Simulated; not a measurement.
# Single-point calculation of AlAs

System: AlAs (F-43m, 2 atoms in the cell).
Method: DFT LDA, scalar-relativistic, plane waves, PAW, no spin polarisation.

The structure derives from an entry of the Crystallography Open Database. Figures and captions count atoms from 1; the log counts them from 0 in places.

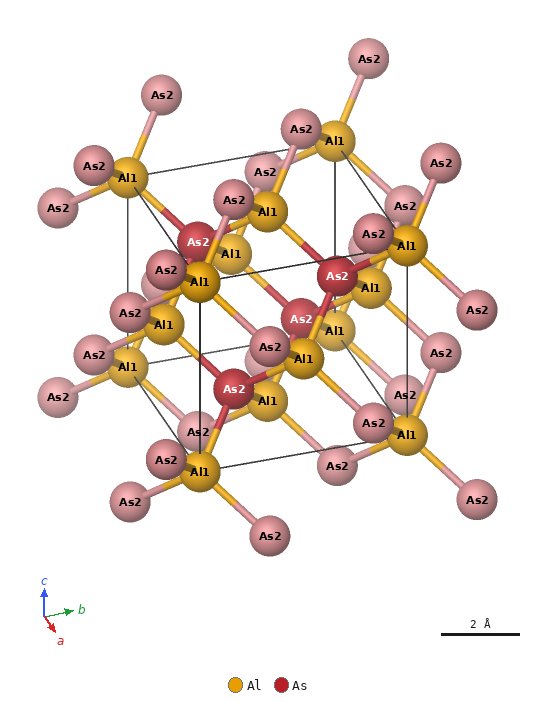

Fig. 1: The structure as given in the input (ball-and-stick view of the cell 4 times as large as that of the calculation, set on its symmetry axes, seen at an oblique angle; neighbours outside the cell are drawn fainter; atoms are numbered from 1 in the order of the input).

Input file:
```yaml
crystal:
  lattice:
    - [0.0, 2.8304, 2.8304]
    - [2.8304, 0.0, 2.8304]
    - [2.8304, 2.8304, 0.0]
  atoms:
    - { symbol: Al, position: [0.0, 0.0, 0.0] }
    - { symbol: As, position: [0.25, 0.25, 0.25] }
basis:
  ecutwfc: 420
kpoints:
  mp_grid: { grid: [6, 6, 6] }
hamiltonian:
  xc: lda
scf:
  occupations: { method: gaussian, width: 0.1 }
output:
  forces: true
  stress: true
  eigenvalues: true
```

Machine: 1 thread of Intel Xeon @ 2.50GHz (Skylake/Cascade Lake), 64 GiB of memory available, shared host.

Run as:
```bash
dft run input.yaml --threads 1 --pin off --max-ram 2560MiB --backend cpu --events-out ev --progress --plain --runs-dir out
```

Output:
```
Engine: dft, x86_64-unknown-linux-gnu
Pseudopotentials: kind: paw
Pseudopotential: Al, paw, valence charge 3, recommended cutoff 420 eV (normal), Al.paw
Pseudopotential: As, paw, valence charge 15, recommended cutoff 420 eV (normal), As.paw
Functional definition: SPW92
  exchange = slater_x
  correlation = pw_c
Crystal: 2 atoms, lattice volume = 45.350 Å³
Basis set: ecut = 420 eV, 893 PW (Γ)
Bands: 13, of which v1, the nominal top of the filled ones, is band 9 counted from 1 (8 counted from 0)
Symmetry: 24 space group operations
Space group: F-43m (ITA 216), of the structure as read, at distance tolerance 3.6e-5 Å
k-points: 16 of 216 (time reversal used)
Non-local potential: Al, projectors of the file, l = 0: 2, l = 1: 2, l = 2: 1
Non-local potential: As, projectors of the file, l = 0: 2, l = 1: 2, l = 2: 3, l = 3: 1
PAW form: soft (Blöchl's): semilocal exchange-correlation on the pseudo side does not see the compensation charge
PAW frozen core: Al, regenerated for the run's functional, and the local potential with it (the file was generated under x = pbe(κ = 0.804, μ = 0.2195149727645171), c = pbe(β = 0.06672455060314922))
PAW frozen core: As, regenerated for the run's functional, and the local potential with it (the file was generated under x = pbe(κ = 0.804, μ = 0.2195149727645171), c = pbe(β = 0.06672455060314922))
PAW one-centre angular grid: Al, 110 points (default); XC on 64 Gauss nodes
PAW one-centre angular grid: As, 590 points (default); XC on 64 Gauss nodes
Initial density: superposition of atomic densities (neutral atoms: chi_scale 0, normalization atom), corrected by the library's trained network
Initial wavefunctions: pseudopotential atomic-orbital guess
Functional: x = slater, c = lda
SCF iter   1: F=—  HF=-5287.476707 eV  |F-HF|=—  |Δ(HF+E_count)|=         —  Δρ=3.90e-3  dr2=3.54e-3  ethr=1.77e-3  ⟨swp⟩=5.2  Hψ=1214  notcnv=0
preconditioner: auto → none  [insulator: Δε(μ)=1.341 eV  Ē_g=9.854 eV  σ=0.100 eV  W_gap=1.00  n_scr=14 (ndim 8)  ℏωp=15.6 eV  f_vac=0.006  D(μ)=0.00/eV (n_scr^D=0)  ε∞_Penn≈3.5]
SCF iter   2: F=—  HF=-5287.475767 eV  |F-HF|=—  |Δ(HF+E_count)|=   9.41e-4  Δρ=1.93e-3  dr2=7.91e-4  ethr=1.97e-5  ⟨swp⟩=1.4  Hψ=353  notcnv=0
SCF iter   3: F=—  HF=-5287.475659 eV  |F-HF|=—  |Δ(HF+E_count)|=   1.07e-4  Δρ=1.35e-4  dr2=8.36e-6  ethr=4.39e-6  ⟨swp⟩=1.4  Hψ=244  notcnv=0
SCF iter   4: F=—  HF=-5287.475657 eV  |F-HF|=—  |Δ(HF+E_count)|=   2.63e-6  Δρ=1.41e-5  dr2=6.59e-8  ethr=4.64e-8  ⟨swp⟩=2.0  Hψ=349  notcnv=0
iter 5 did not close the SCF: its close was put off for the readings that it lacked (scf_convergence_deferred on its scf_iter line)
SCF iter   5: F=-5287.475656 eV  HF=-5287.475656 eV  |F-HF|=4.27e-8  |Δ(HF+E_count)|=   3.41e-7  Δρ=1.03e-5  dr2=2.54e-8  ethr=3.66e-10  ⟨swp⟩=2.0  Hψ=352  notcnv=0
SCF iter   6: F=-5287.475656 eV  HF=-5287.475656 eV  |F-HF|=9.49e-9  |Δ(HF+E_count)|=   1.50e-8  Δρ=2.96e-6  dr2=5.49e-9  ethr=1.41e-10  ⟨swp⟩=2.0  Hψ=711  notcnv=0
SCF 1 converged in 6 iterations: F = -5287.475656 eV  dr2 = 5.49e-9
  greatest PAW one-centre occupation: 0.999 electrons in one spin orbital (limit 2), on the As atom at site 1 (counted from 0), in its partial waves of l = 2
```

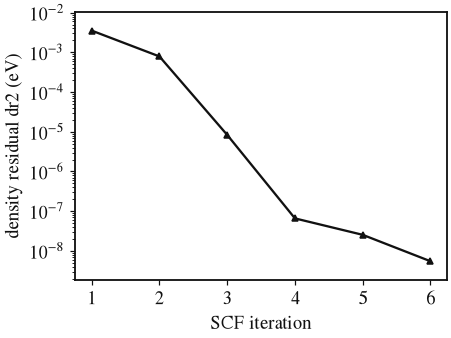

Fig. 2: Convergence of the self-consistent field: density residual dr2 against the SCF iteration. The residual falls at every step.

```
SCF converged after 6 iterations
Free energy (F): -5287.475656 eV
Harris-Foulkes:  -5287.475656 eV  (|F-HF|=9.49e-9)
Internal energy: -5287.475656 eV  (E = F + TS)
E sigma→0 (E₀):  -5287.475656 eV
Fermi energy:    6.799699 eV
--- Per-component energies (eV) ---
  E_band       = -272.305806
  E_kinetic    = 127.364220
  E_local      = -2122.671831  (includes V_loc(G=0)·N_el)
  E_nonlocal   = -654.139851
  E_hartree    = 1132.046475
  E_xc         = -118.396404
  E_vxc        = -109.058343  (∫ρ·V_xc dr)
  E_paw        = -2197.473157  (= ΣΔE_a)
  E_vpaw       = 222.103521  (= ΣTr[D̂ρ^β])
  E_aug_tail   = 0.000005  (compensation charges beyond the density's cutoff)
  E_ewald      = -1456.336059
  E_core_change = 2.130947  (= ΣΔE_core)
  E_smearing   = -0.000000  (= −TS)
  E_closure    = 0.000000  (closes the sum)
  Σ components = -5287.475656   (vs F -5287.475656, Δ=0.00e0)
--- Forces (eV/Å), atoms counted from 1 ---
  atom   1  Al     0.00000000    -0.00000000     0.00000000
  atom   2  As    -0.00000000     0.00000000     0.00000000
  max |Σ_I F_I| component: 1.93e-16 eV/Å
--- Stress (GPa, compression-positive) ---
       -1.216580       0.000000       0.000000
       -0.000000      -1.216580       0.000000
       -0.000000       0.000000      -1.216580
  P = ⅓ Tr σ = -1.2166 GPa (-12.166 kbar)
--- Band table (eV; the first three rows and the last of 16) ---
  k-point 0: bands = ["-28.3883", "-28.3883", "-28.3883", "-28.3774", "-28.3774", "-5.7833", "6.1267", "6.1267", "6.1267", "7.9732", "10.3891", "10.3891", "10.3891"]
  k-point 1: bands = ["-28.3883", "-28.3881", "-28.3881", "-28.3774", "-28.3774", "-5.5169", "3.9968", "5.8652", "5.8652", "8.8152", "10.8216", "10.8216", "11.2226"]
  k-point 2: bands = ["-28.3881", "-28.3876", "-28.3876", "-28.3773", "-28.3773", "-4.8444", "1.6115", "5.4673", "5.4673", "8.3690", "10.9571", "10.9571", "13.4799"]
  k-point 15: bands = ["-28.3885", "-28.3871", "-28.3865", "-28.3777", "-28.3768", "-3.8142", "0.9288", "3.1818", "3.4325", "9.2190", "10.1660", "13.1608", "13.8765"]
```

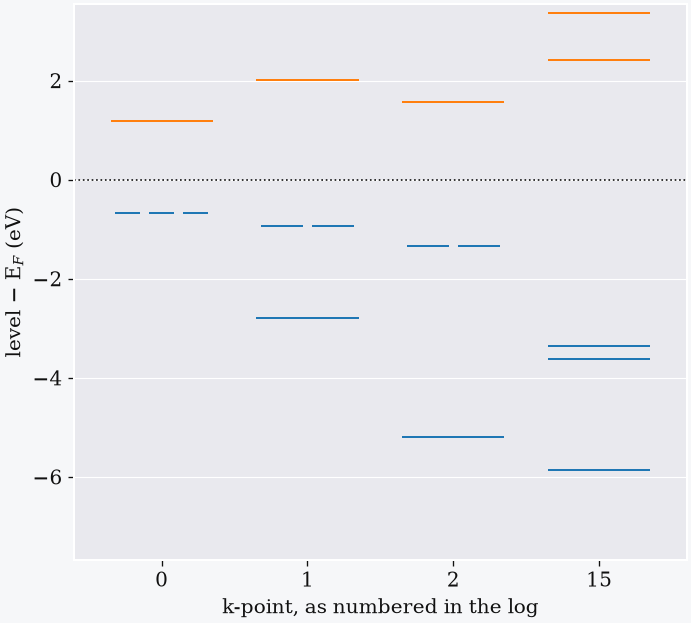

Fig. 3: Kohn–Sham levels near the Fermi level (dotted) at the few k-points that the log prints; levels within 0.02 eV of each other stand side by side. Among these points the highest filled and lowest empty levels are 1.85 eV apart; the gap on the full mesh, 1.35 eV, has an edge at a point that isn't printed.

Summary:

```csv
quantity,value
outcome,converged
space group (tolerance 0.01 Å),F-43m (216)
electrons treated,18
free energy,−5287.4757 eV
Fermi energy,6.800 eV
gap on the k-point mesh,1.35 eV
pressure,−1.22 GPa
largest force (length of the vector),under 0.001 eV/Å
wall time,1.4 s
peak memory,0.34 GiB
```
